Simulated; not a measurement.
# How KZnF₃ absorbs light

KZnF₃ in the cubic space group Pm3̄m; a = 4.050 Å. The program computed the response with LDA, from independent transitions between the bands, on a mesh of 8 × 8 × 8 k-points with the bands interpolated in between, with Gaussian lines of 0.17 eV full width. The curve follows from the dielectric function.

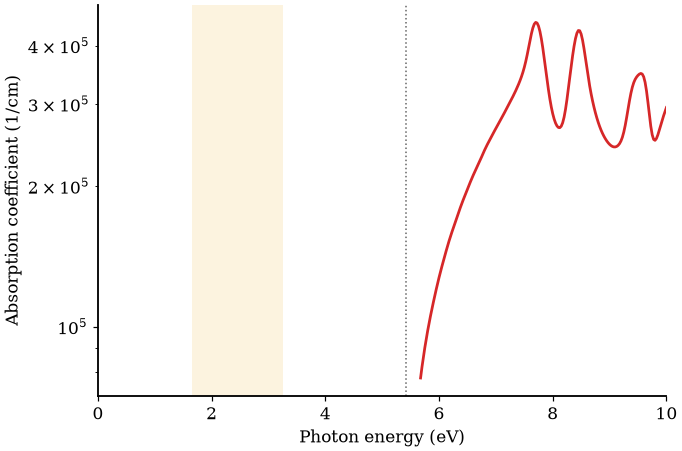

The dotted line marks the smallest vertical gap, 5.42 eV. The absorption curve is drawn from 5.7 eV on, since nearer the gap the width of the lines shapes it. At 6.5 eV the coefficient is 200000 per cm, so the intensity falls to 1/e within 50.8 nm. Visible light is shaded. All of it lies below the calculated gap, so a perfect crystal would be colourless at this level.

The attraction between electron and hole is left out; with a gap this wide it binds excitons that shape the first part of a measured spectrum. Local fields are left out too. The smallest gap of all, 3.63 eV, is indirect; the weak absorption that sets in there needs phonons and is missing here. LDA as a rule gives too small gaps, so direct absorption probably starts at a higher energy in the real crystal.

Measured cost: 30 s on 4 threads of Intel Xeon at 2.50GHz (Skylake/Cascade Lake), shared host (SCF, optical response and bands, LDA, KZnF3, 5 atoms, k-mesh 6×6×6, cutoff 420 eV, dense mesh 8×8×8).
